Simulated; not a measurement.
# The substitutional impurity P_C in Rb2PtC2 (P-3m1) at charge −1

One charge state (−1) of a substitutional impurity in Rb2PtC2 (P-3m1), run in a cell of 40 host atoms with 1 C taken out and 1 P put in.

Main program and level: unnamed code; plane-wave PAW DFT, PBEsol; relaxation and single points of a defect supercell at fixed charge in a uniform background.

### 1. Starting point

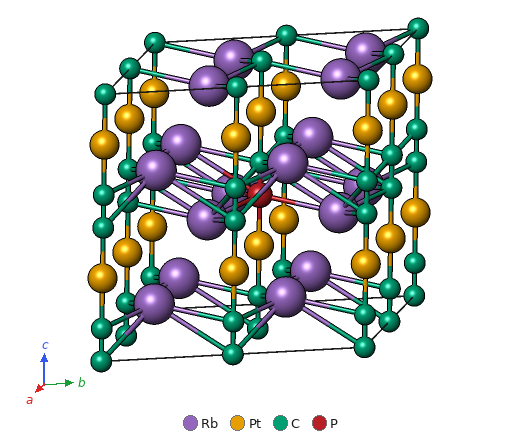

Start, viewed slightly off an axis; rubidium purple, platinum orange, carbon teal, phosphorus red. Some periodic images of atoms are drawn too.

The cell holds 40 atoms: 16 Rb, 8 Pt, 15 C and 1 P. Cell: a = 10.682 Å, b = 10.682 Å, c = 10.394 Å, α = 90.0°, β = 90.0°, γ = 120.0°. It derives from Rb2PtC2 (space group P-3m1). Nearest the centre at fractional (0.500, 0.500, 0.689): P40 at 0.00 Å, C39 at 1.27 Å, Pt38 at 1.96 Å, Rb26 at 3.13 Å, Rb36 at 3.13 Å, Rb6 at 3.13 Å, Pt33 at 3.24 Å, Rb17 at 3.57 Å. The cell carries charge −1.

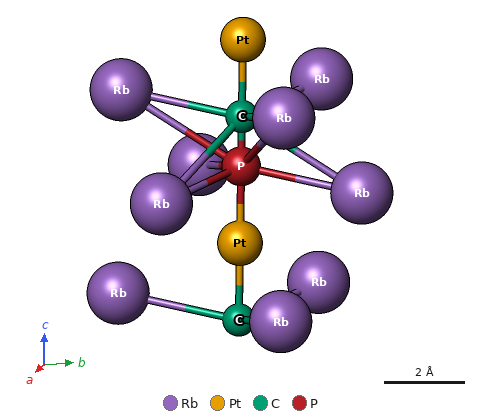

The atoms within 5 Å of the centre.

As a file:

```xyz
40
Lattice="10.6823 0.0000 0.0000 -5.3412 9.2512 0.0000 0.0000 0.0000 10.3936" Properties=species:S:1:pos:R:3 pbc="T T T"
Rb    0.0000    3.0837    1.4291
Rb    2.6706    1.5419    3.7677
Pt    0.0000    0.0000    0.0000
C     0.0000    0.0000    3.2353
C     0.0000    0.0000    1.9615
Rb    0.0000    3.0837    6.6259
Rb    2.6706    1.5419    8.9645
Pt    0.0000    0.0000    5.1968
C     0.0000    0.0000    8.4321
C     0.0000    0.0000    7.1583
Rb   -2.6706    7.7093    1.4291
Rb    0.0000    6.1674    3.7677
Pt   -2.6706    4.6256    0.0000
C    -2.6706    4.6256    3.2353
C    -2.6706    4.6256    1.9615
Rb   -2.6706    7.7093    6.6259
Rb    0.0000    6.1674    8.9645
Pt   -2.6706    4.6256    5.1968
C    -2.6706    4.6256    8.4321
C    -2.6706    4.6256    7.1583
Rb    5.3412    3.0837    1.4291
Rb    8.0117    1.5419    3.7677
Pt    5.3412    0.0000    0.0000
C     5.3412    0.0000    3.2353
C     5.3412    0.0000    1.9615
Rb    5.3412    3.0837    6.6259
Rb    8.0117    1.5419    8.9645
Pt    5.3412    0.0000    5.1968
C     5.3412    0.0000    8.4321
C     5.3412    0.0000    7.1583
Rb    2.6706    7.7093    1.4291
Rb    5.3412    6.1674    3.7677
Pt    2.6706    4.6256    0.0000
C     2.6706    4.6256    3.2353
C     2.6706    4.6256    1.9615
Rb    2.6706    7.7093    6.6259
Rb    5.3412    6.1674    8.9645
Pt    2.6706    4.6256    5.1968
C     2.6706    4.6256    8.4321
P     2.6706    4.6256    7.1583
```

Known beforehand: the electronic dielectric constant, (3.53, 3.53, 15.04), and the static one, (6.22, 6.22, 25.74), computed on the host (DFPT, PBEsol).

The cell's shortest repeat is 10.4 Å.

### 2. Relaxation, PBEsol

The atoms start from small random displacements, which break the site symmetry. Forces are taken at one point at (¼, ¼, ¼). The cell holds 1 electron more than the neutral one, with a uniform background that keeps it neutral on the whole.

Contents of qm1.relax/input.yaml:

```yaml
crystal:
  lattice:
    - [5.34116339, 3.0e-08, 0.0]
    - [-2.67058172, 4.62558317, 0.0]
    - [0.0, 0.0, 5.19680481]
  atoms:
    - { symbol: Rb, position: [0.33333333, 0.66666667, 0.27499644] }
    - { symbol: Rb, position: [0.66666667, 0.33333333, 0.72500356] }
    - { symbol: Pt, position: [0.0, 0.0, 0.0] }
    - { symbol: C, position: [0.0, 0.0, 0.62256141] }
    - { symbol: C, position: [0.0, 0.0, 0.37743859] }
  supercell: [2, 2, 2]
  defects: [{ substitution: { at: 39, symbol: P } }]
total_charge: -1
basis:
  ecutwfc: 420
  xc_grid: 2
hamiltonian:
  xc: pbesol
kpoints:
  mp_grid: { grid: [1, 1, 1], shift: [0.25, 0.25, 0.25] }
scf:
  occupations: { method: fixed }
  max_iter: 100
output:
  forces: true
  charged_corrections: { epsilon: [3.53, 3.53, 15.04], static_epsilon: [6.22, 6.22, 25.74] }
relax:
  f_tol: 0.02
  max_steps: 80
  random_displacement: { seed: 1795 }
checkpoint:
  write: "../qm1.relax.run"
  compress: false
  write_wavefunctions: true
  write_every: 100000
```

Run with:

```console
> dft run input.yaml --threads 2 --pin off --max-ram 3768MiB --backend cpu --events-out ev --progress --plain --runs-dir out
```

Numbers of over 12 decimals in the logs are rounded to 6 here.

The program printed:

```text
[... repeated set-up lines and file paths are left out, and long positions are rounded to six places ...]
Engine: dft, aarch64-unknown-linux-gnu
Pseudopotentials: kind: paw
Pseudopotential: Rb, paw, valence charge 9, recommended cutoff 420 eV (normal), Rb.paw
Pseudopotential: Pt, paw, valence charge 18, recommended cutoff 420 eV (normal), Pt.paw
Pseudopotential: C, paw, valence charge 4, recommended cutoff 420 eV (normal), C.paw
Pseudopotential: P, paw, valence charge 5, recommended cutoff 420 eV (normal), P.paw
Functional definition: PBEsol
  exchange = pbesol_x
  correlation = pbesol_c
Crystal: 40 atoms, lattice volume = 1027.138 Å³
Basis set: ecut = 420 eV, 20021 PW (Γ), exchange–correlation on 144×144×144 points (8 copies of the dense FFT grid, shifted against one another)
Bands: 217, of which v1, the nominal top of the filled ones, is band 177 counted from 1 (176 counted from 0)
Symmetry: 1 space group operations
k-points: 1
Non-local potential: Rb, projectors of the file, l = 0: 3, l = 1: 2, l = 2: 2
Non-local potential: Pt, projectors of the file, l = 0: 3, l = 1: 2, l = 2: 2, l = 3: 1
Non-local potential: C, projectors of the file, l = 0: 2, l = 1: 2, l = 2: 1
Non-local potential: P, projectors of the file, l = 0: 2, l = 1: 2, l = 2: 2
PAW form: soft (Blöchl's): semilocal exchange-correlation on the pseudo side does not see the compensation charge
PAW frozen core: Rb, regenerated for the run's functional, and the local potential with it (the file was generated under x = pbe(κ = 0.804, μ = 0.219515), c = pbe(β = 0.066725))
PAW frozen core: Pt, regenerated for the run's functional, and the local potential with it (the file was generated under x = pbe(κ = 0.804, μ = 0.219515), c = pbe(β = 0.066725))
PAW frozen core: C, regenerated for the run's functional, and the local potential with it (the file was generated under x = pbe(κ = 0.804, μ = 0.219515), c = pbe(β = 0.066725))
PAW frozen core: P, regenerated for the run's functional, and the local potential with it (the file was generated under x = pbe(κ = 0.804, μ = 0.219515), c = pbe(β = 0.066725))
PAW one-centre angular grid: Rb, 110 points (default); XC on 64 Gauss nodes
PAW one-centre angular grid: Pt, 590 points (default); XC on 64 Gauss nodes
PAW one-centre angular grid: C, 110 points (default); XC on 64 Gauss nodes
PAW one-centre angular grid: P, 110 points (default); XC on 64 Gauss nodes
Initial density: superposition of atomic densities (neutral atoms scaled as one to the charged cell's electrons: chi_scale 0, normalization atom), corrected by the library's trained network
Initial wavefunctions: pseudopotential atomic-orbital guess
Functional: x = pbesol(κ = 0.804, μ = 0.123457), c = pbesol(β = 0.046)
SCF iter   1: F=—  HF=-154970.716190 eV  |F-HF|=—  |Δ(HF+E_count)|=         —  Δρ=1.43e-2  dr2=4.17e0  ethr=1.77e-3  ⟨swp⟩=5.0  Hψ=760  notcnv=0  defer=37
preconditioner: auto → Resta (q_TF=auto, 2.284 Å⁻¹)  ε∞=4.3  [insulator: Δε(μ)=0.043 eV  Ē_g=10.263 eV  n_scr=210 (ndim 8)  ℏωp=18.6 eV  f_vac=0.114  ε∞_Penn≈4.3]
SCF iter   2: F=—  HF=-154969.960409 eV  |F-HF|=—  |Δ(HF+E_count)|=   7.56e-1  Δρ=7.07e-3  dr2=7.47e-1  ethr=1.18e-3  ⟨swp⟩=2.0  Hψ=311  notcnv=0  defer=37
SCF iter   3: F=—  HF=-154969.884582 eV  |F-HF|=—  |Δ(HF+E_count)|=   7.58e-2  Δρ=3.57e-3  dr2=2.99e-1  ethr=2.11e-4  ⟨swp⟩=3.0  Hψ=261  notcnv=0  defer=38
SCF iter   4: F=—  HF=-154969.862717 eV  |F-HF|=—  |Δ(HF+E_count)|=   2.19e-2  Δρ=3.24e-3  dr2=1.75e-1  ethr=8.45e-5  ⟨swp⟩=3.0  Hψ=224  notcnv=0  defer=38
SCF iter   5: F=—  HF=-154969.855162 eV  |F-HF|=—  |Δ(HF+E_count)|=   7.56e-3  Δρ=1.16e-3  dr2=2.59e-2  ethr=4.95e-5  ⟨swp⟩=2.0  Hψ=243  notcnv=0  defer=38
SCF iter   6: F=—  HF=-154969.862297 eV  |F-HF|=—  |Δ(HF+E_count)|=   7.13e-3  Δρ=3.12e-3  dr2=2.03e-1  ethr=7.33e-6  ⟨swp⟩=3.0  Hψ=263  notcnv=0  defer=38  recentre
SCF iter   7: F=—  HF=-154969.855350 eV  |F-HF|=—  |Δ(HF+E_count)|=   6.95e-3  Δρ=7.28e-4  dr2=9.96e-3  ethr=7.33e-6  ⟨swp⟩=3.0  Hψ=223  notcnv=0  defer=38
SCF iter   8: F=—  HF=-154969.857736 eV  |F-HF|=—  |Δ(HF+E_count)|=   2.39e-3  Δρ=7.60e-4  dr2=1.17e-2  ethr=2.81e-6  ⟨swp⟩=2.0  Hψ=261  notcnv=0  defer=35
SCF iter   9: F=—  HF=-154969.857610 eV  |F-HF|=—  |Δ(HF+E_count)|=   1.26e-4  Δρ=2.96e-4  dr2=1.76e-3  ethr=2.81e-6  ⟨swp⟩=2.0  Hψ=227  notcnv=0  defer=38
SCF iter  10: F=—  HF=-154969.857652 eV  |F-HF|=—  |Δ(HF+E_count)|=   4.26e-5  Δρ=2.04e-4  dr2=8.18e-4  ethr=4.97e-7  ⟨swp⟩=2.0  Hψ=250  notcnv=0  defer=38
SCF iter  11: F=—  HF=-154969.857673 eV  |F-HF|=—  |Δ(HF+E_count)|=   2.11e-5  Δρ=1.37e-4  dr2=3.94e-4  ethr=2.31e-7  ⟨swp⟩=2.0  Hψ=193  notcnv=0  defer=38
SCF iter  12: F=—  HF=-154969.857668 eV  |F-HF|=—  |Δ(HF+E_count)|=   5.51e-6  Δρ=6.11e-5  dr2=7.42e-5  ethr=1.11e-7  ⟨swp⟩=2.0  Hψ=195  notcnv=0  defer=38
SCF iter  13: F=-154969.857663 eV  HF=-154969.857665 eV  |F-HF|=1.69e-6  |Δ(HF+E_count)|=   2.67e-6  Δρ=1.11e-5  dr2=2.87e-6  ethr=2.82e-9  ⟨swp⟩=4.0  Hψ=721  notcnv=0
SCF 1 converged in 13 iterations: F = -154969.857663 eV  dr2 = 2.87e-6
  greatest PAW one-centre occupation: 1.000 electrons in one spin orbital (limit 2), on the Pt atom at site 37 (counted from 0), in its partial waves of l = 0
relax step   1: F+E_penalty+E_count = -154969.85766349 eV  Δ(F+E_penalty+E_count) = +0.000e0 eV  max|allowed force component| = 1.746e1 eV/Å  Δτ_max = 0.0000 Å  (13 SCF iters, dr2 threshold 1.00e-5 eV, accepted)
[... the SCF cycles and remarks between the steps are left out from here to the last step ...]
relax step   2: F+E_penalty+E_count = -154973.72524776 eV  Δ(F+E_penalty+E_count) = -3.868e0 eV  max|allowed force component| = 7.167e0 eV/Å  Δτ_max = 0.1699 Å  (10 SCF iters, dr2 threshold 1.00e-4 eV, accepted)
relax step   3: F+E_penalty+E_count = -154974.32022475 eV  Δ(F+E_penalty+E_count) = -5.950e-1 eV  max|allowed force component| = 2.497e0 eV/Å  Δτ_max = 0.2000 Å  (7 SCF iters, dr2 threshold 1.00e-4 eV, accepted)
relax step   4: F+E_penalty+E_count = -154974.60906241 eV  Δ(F+E_penalty+E_count) = -2.888e-1 eV  max|allowed force component| = 1.338e0 eV/Å  Δτ_max = 0.2000 Å  (7 SCF iters, dr2 threshold 1.00e-4 eV, accepted)
relax step   5: F+E_penalty+E_count = -154974.81102918 eV  Δ(F+E_penalty+E_count) = -2.020e-1 eV  max|allowed force component| = 9.073e-1 eV/Å  Δτ_max = 0.1946 Å  (7 SCF iters, dr2 threshold 1.00e-4 eV, accepted)
relax step   6: F+E_penalty+E_count = -154974.90389553 eV  Δ(F+E_penalty+E_count) = -9.287e-2 eV  max|allowed force component| = 9.429e-1 eV/Å  Δτ_max = 0.0981 Å  (6 SCF iters, dr2 threshold 1.00e-4 eV, accepted)
[...]
SCF iter   5: F=—  HF=-154975.021201 eV  |F-HF|=—  |Δ(HF+E_count)|=   2.94e-7  Δρ=5.51e-6  dr2=6.03e-7  ethr=9.48e-10  ⟨swp⟩=3.0  Hψ=277  notcnv=0  defer=38
SCF iter   6: F=—  HF=-154975.021201 eV  |F-HF|=—  |Δ(HF+E_count)|=   1.96e-8  Δρ=2.34e-6  dr2=1.06e-7  ethr=1.70e-10  ⟨swp⟩=3.0  Hψ=314  notcnv=0  defer=38
SCF iter   7: F=-154975.021201 eV  HF=-154975.021201 eV  |F-HF|=2.57e-8  |Δ(HF+E_count)|=   2.97e-8  Δρ=1.43e-6  dr2=4.68e-8  ethr=2.82e-11  ⟨swp⟩=5.0  Hψ=688  notcnv=0
SCF 14 converged in 7 iterations: F = -154975.021201 eV  dr2 = 4.68e-8
relax step  14: F+E_penalty+E_count = -154975.02120111 eV  Δ(F+E_penalty+E_count) = -1.593e-4 eV  max|allowed force component| = 1.385e-2 eV/Å  Δτ_max = 0.0046 Å  (7 SCF iters, accepted)
NSCF: frozen V_eff on 1 k-points
the band table was solved once a step of the walk had ended and its energy, with any forces and stress, was formed, with the checks that follow a solve (1018 applications of the Hamiltonian). They found nothing against the state; [...]
SCF converged after 7 iterations
Free energy (F): -154975.021201 eV
Harris-Foulkes:  -154975.021201 eV  (|F-HF|=2.57e-8)
Internal energy: -154975.021201 eV  (E = F + TS)
E sigma→0 (E₀):  -154975.021201 eV
Fermi energy:    7.540677 eV
--- Per-component energies (eV) ---
  E_band       = -4362.327969
  E_kinetic    = 9602.607417
  E_local      = -36556.708487  (includes V_loc(G=0)·N_el)
  E_nonlocal   = 4869.642929
  E_hartree    = 13166.471053
  E_xc         = -4931.389716
  E_vxc        = -5554.287675  (∫ρ·V_xc dr)
  E_paw        = -117624.395122  (= ΣΔE_a)
  E_vpaw       = -3056.526462  (= ΣTr[D̂ρ^β])
  E_aug_tail   = 0.001687  (compensation charges beyond the density's cutoff)
  E_ewald      = -23505.888149
  E_core_change = 4.637185  (= ΣΔE_core)
  E_smearing   = -0.000000  (= −TS)
  E_closure    = -0.000000  (closes the sum)
  E_deformation_potential = -12.924674  (in the stress; not in F)
  Σ components = -154975.021201   (vs F -154975.021201, Δ=0.00e0)
--- Forces (eV/Å), atoms counted from 1 ---
  atom   1  Rb     0.00018875     0.00002952     0.00060102
  atom   2  Rb    -0.00050008     0.00015846    -0.00111394
  atom   3  Pt    -0.00177286     0.00016339    -0.00084011
  atom   4  C     -0.00130421    -0.00043349    -0.00097505
  atom   5  C      0.00143934    -0.00038666     0.00222337
  atom   6  Rb     0.00165231     0.00154584    -0.00190338
  atom   7  Rb    -0.00036395    -0.00045681    -0.00047353
  atom   8  Pt     0.00131709    -0.00070964     0.00012045
  atom   9  C      0.00157738    -0.00169400     0.00090545
  atom  10  C     -0.00076198     0.00133346     0.00090050
  atom  11  Rb    -0.00088529    -0.00068720    -0.00019965
  atom  12  Rb     0.00126566     0.00017199    -0.00188202
  atom  13  Pt     0.00017762    -0.00156889    -0.00008598
  atom  14  C     -0.00055598     0.00076453     0.00249172
  atom  15  C      0.00114943    -0.00020254    -0.00265537
  atom  16  Rb    -0.00026504    -0.00024483    -0.00010524
  atom  17  Rb    -0.00042790    -0.00018902    -0.00042539
  atom  18  Pt    -0.00126798     0.00064797    -0.00203238
  atom  19  C     -0.00228055    -0.00018956     0.00118846
  atom  20  C      0.00109239     0.00033426     0.00020230
  atom  21  Rb    -0.00106202     0.00085858    -0.00031067
  atom  22  Rb     0.00048652    -0.00028787     0.00111049
  atom  23  Pt     0.00256167    -0.00010724    -0.00074407
  atom  24  C      0.00107927    -0.00217396    -0.00254955
  atom  25  C     -0.00192571     0.00085260     0.00141396
  atom  26  Rb     0.00012814    -0.00024535     0.00170001
  atom  27  Rb     0.00066387     0.00084900    -0.00065755
  atom  28  Pt    -0.00120492     0.00067913     0.00070921
  atom  29  C     -0.00228720     0.00310778    -0.00080147
  atom  30  C      0.00217423    -0.00237925     0.00096426
  atom  31  Rb    -0.00008331     0.00113843    -0.00079822
  atom  32  Rb    -0.00018520     0.00088470     0.00035160
  atom  33  Pt     0.00166325    -0.00191767    -0.00657509
  atom  34  C     -0.00247277    -0.00547264    -0.00023900
  atom  35  C      0.00068480     0.00343650    -0.00334096
  atom  36  Rb    -0.00083350     0.00128896     0.00071199
  atom  37  Rb     0.00143215    -0.00014873    -0.00001236
  atom  38  Pt    -0.00181657    -0.00038288     0.00921884
  atom  39  C      0.00163973     0.00316296     0.01384833
  atom  40  P     -0.00012655    -0.00151854    -0.00996127
  max |Σ_I F_I| component: 2.03e-5 eV/Å
--- Charged-cell corrections in eV (Makov–Payne, q = -1.000 e, ε = [6.220, 6.220, 25.740]) ---
  F (periodic)     = -154975.021201  (uncorrected; the corrections below are reported, never added to it)
  E_corr1          = +0.171826  (monopole, q²α_M/2ε̄L, of the cell on which ε is isotropic)
  F Makov-Payne    = -154974.849375  (F + E_corr1; no measured alignment; for a localised charge, not one spread in a band: unchecked)
  no potential alignment in this run, which stands beside a crystal: run the host's input off dft write-host-input, and read the two finished runs by dft place-levels (neither reads a slab, a wire or a sheet, whose cell leaves a vacuum)
--- Band table (eV) ---
  k-point 0: bands = ["-91.1061", "-91.0883", "-91.0512", "-91.0451", [... 209 left out ...] "11.4328", "11.4628", "11.5258", "11.5515"]
--- Relaxed structure (14 steps of the walk, 13 accepted, 0 SCFs on fresh bases) ---
  F+E_penalty+E_count = -154975.02120111 eV   max|allowed force component| = 1.385e-2 eV/Å
  atoms:
    - { symbol: Rb, position: [0.194360, 0.347795, 0.139313] }
    - { symbol: Rb, position: [0.323386, 0.138024, 0.358186] }
    - { symbol: Pt, position: [0.009044, 0.011275, -0.002502] }
    - { symbol: C, position: [-0.005380, -0.007390, 0.308408] }
    - { symbol: C, position: [0.003042, 0.004441, 0.185920] }
    - { symbol: Rb, position: [0.121518, 0.310144, 0.621130] }
    - { symbol: Rb, position: [0.342935, 0.189152, 0.854121] }
    - { symbol: Pt, position: [-0.006468, -0.013340, 0.497038] }
    - { symbol: C, position: [0.007570, 0.006750, 0.808458] }
    - { symbol: C, position: [0.001761, -0.005690, 0.686036] }
    - { symbol: Rb, position: [0.163276, 0.828230, 0.141795] }
    - { symbol: Rb, position: [0.337375, 0.661379, 0.386007] }
    - { symbol: Pt, position: [0.006615, 0.497885, 0.002971] }
    - { symbol: C, position: [-0.000115, 0.502622, 0.314072] }
    - { symbol: C, position: [0.005292, 0.498579, 0.191478] }
    - { symbol: Rb, position: [0.175906, 0.835145, 0.645290] }
    - { symbol: Rb, position: [0.338145, 0.671185, 0.872981] }
    - { symbol: Pt, position: [-0.006790, 0.504543, 0.502438] }
    - { symbol: C, position: [0.002291, 0.499738, 0.813931] }
    - { symbol: C, position: [-0.004830, 0.503016, 0.691447] }
    - { symbol: Rb, position: [0.669873, 0.332852, 0.145804] }
    - { symbol: Rb, position: [0.834856, 0.169031, 0.354979] }
    - { symbol: Pt, position: [0.498310, 0.004269, 0.008753] }
    - { symbol: C, position: [0.505119, -0.005129, 0.320091] }
    - { symbol: C, position: [0.500449, -0.002692, 0.197295] }
    - { symbol: Rb, position: [0.658358, 0.341441, 0.648529] }
    - { symbol: Rb, position: [0.831842, 0.171965, 0.875377] }
    - { symbol: Pt, position: [0.507973, 0.000882, 0.508785] }
    - { symbol: C, position: [0.500645, 0.008417, 0.820130] }
    - { symbol: C, position: [0.505292, 0.007764, 0.697322] }
    - { symbol: Rb, position: [0.671305, 0.838443, 0.143147] }
    - { symbol: Rb, position: [0.815116, 0.654306, 0.365056] }
    - { symbol: Pt, position: [0.543876, 0.530754, -0.009684] }
    - { symbol: C, position: [0.491650, 0.471562, 0.290622] }
    - { symbol: C, position: [0.524985, 0.507076, 0.172982] }
    - { symbol: Rb, position: [0.676787, 0.850336, 0.663548] }
    - { symbol: Rb, position: [0.857139, 0.678666, 0.859738] }
    - { symbol: Pt, position: [0.469894, 0.453580, 0.474292] }
    - { symbol: C, position: [0.530206, 0.518036, 0.809643] }
    - { symbol: P, position: [0.446748, 0.513989, 0.671513] }
```

Run time: 4.9 min. Hardware: 2 threads of Arm Neoverse V1, shared host; peak memory 1.5 GiB; 9.6 min of CPU time.

(Continued in part 2 of 2.)

[Logs are printed without paths, hosts, clocks, repeated set-up lines and the standing remarks that a program may print on its own settings, such as how far it seeks lower states.]

[Hosts, paths, dates, database ids (printed as entryN), source tags and the programs' standing remarks are cut or masked in the printed files.]

[A defect's name tells the site on which it was built; relaxed atoms can leave that site.]

[For some hosts the program warned that the k-mesh of the response run may be too coarse for force constants and the static dielectric constant; such warnings are not shown here.]
